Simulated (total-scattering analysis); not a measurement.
# G(r) of liquid Fe₄₇Co₅₃

Liquid Fe₄₇Co₅₃ at 2070 K, in a periodic box of 900 atoms; classical molecular dynamics, 2NN MEAM potential (Wang, Kwon, Kim and Lee, npj Comput. Mater. 9, 60 (2023)). The density is 7.31 g/cm³. All curves are averages over 8.0 ps. How it was made: 900 atoms placed at random at 7.41 g/cm³, melted at 2440 K for 8 ps, cooled at 200 K/ps. Whether it lies above its melting point isn't tested.

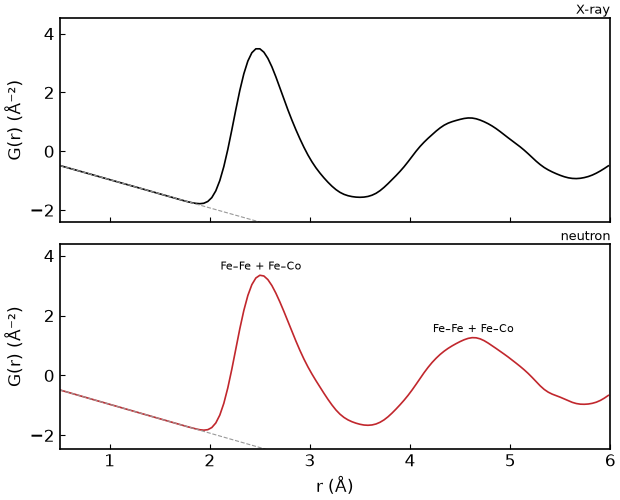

In the neutron curve the peak at 2.51 Å comes mainly from Fe–Fe and Fe–Co pairs together and that at 4.63 Å from Fe–Fe and Fe–Co pairs together. X-rays bring out Co–Co (29 % of their weight at Q = 0, 5 % for neutrons), neutrons Fe–Fe (60 % against 22 %). The dashed line is −4πρ₀r, with 0.0766 atoms per Å³; G(r) runs along it at small r, where there are no pairs. The curves include the broadening of a measurement up to Q = 30 Å⁻¹ with a Lorch window.

The run (LAMMPS, dynamics of 12513 steps in all, Fe427Co473, 900 atoms) took 2.8 min on 1 thread of Arm Neoverse V2, shared host.
